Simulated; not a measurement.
# Charge states of F_i in LiNbF₆

An F interstitial, placed in a void with 6 neighbours (F_i) in LiNbF₆ (R3̄), in a supercell of 64 atoms, by r²SCAN, at geometries from PBEsol. Formation energies are given with chemical potentials of the pure elements. For F this is the F-rich limit, where the defect costs the least; other conditions shift all charge states alike. The solid line is the lowest formation energy, dotted lines continue each charge state, and the slope is the charge.

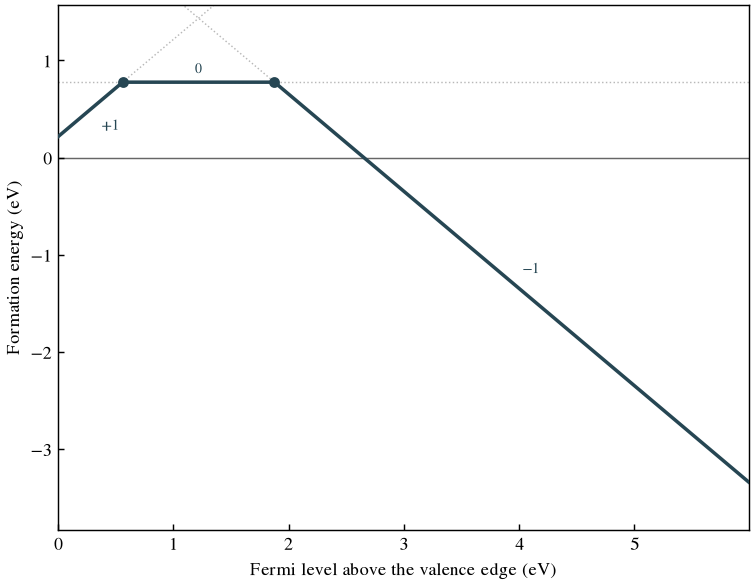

## Read from the plot

1. Which charge state is the lowest with the Fermi level 4.8 eV above the valence edge, and what does the defect cost there?
2. Where is the level ε(+1/0)?
3. Does it act as a donor or an acceptor when the Fermi level is in the middle of the gap?

## Answers

1. −1, at −2.15 eV.
2. 0.56 eV above the valence edge, which is 5.43 eV below the conduction edge.
3. As an acceptor: it is negatively charged.

Where a line runs below zero the crystal would take up the defect until the Fermi level has moved. Charge states from +1 to −1 were run. Only this site was run; in some charge states another one may be lower. The corrections for finite cell size reach 0.40 eV. The gap is 5.99 eV in r²SCAN, as a rule still less than the measured one. Whether LiNbF₆ takes this structure at room conditions isn't tested here.

Values given without a source come from calculations.

Measured cost of this study's runs, whether or not they are used above, all on 4 threads of Arm Neoverse V2, shared host:

| run | level | formula | atoms | charge | k-mesh | cutoff | wall time |
| --- | --- | --- | --- | --- | --- | --- | --- |
| SCF | r2SCAN | Li8Nb8F49 | 65 | -1 | 1×1×1 | 500 eV | 35 s |
| SCF and fields at the nuclei | r2SCAN, spin-polarised | Li8Nb8F49 | 65 | 0 | 1×1×1 | 500 eV | 3.4 min |
| SCF | r2SCAN | Li8Nb8F49 | 65 | +1 | 1×1×1 | 500 eV | 37 s |
| SCF and fields at the nuclei | r2SCAN, spin-polarised | Li8Nb8F49 | 65 | +1 | 1×1×1 | 500 eV | 2 min |
| SCF and bands | r2SCAN | LiNbF6 | 8 | 0 | 2×2×2 | 500 eV | 8.1 s |
| place-levels (post-processing) | r2SCAN | Li8Nb8F49 | 65 | 0 | – | – | 0.21 s |

Each time is that of one step. Some steps read the files of earlier runs, which need not all be listed here.
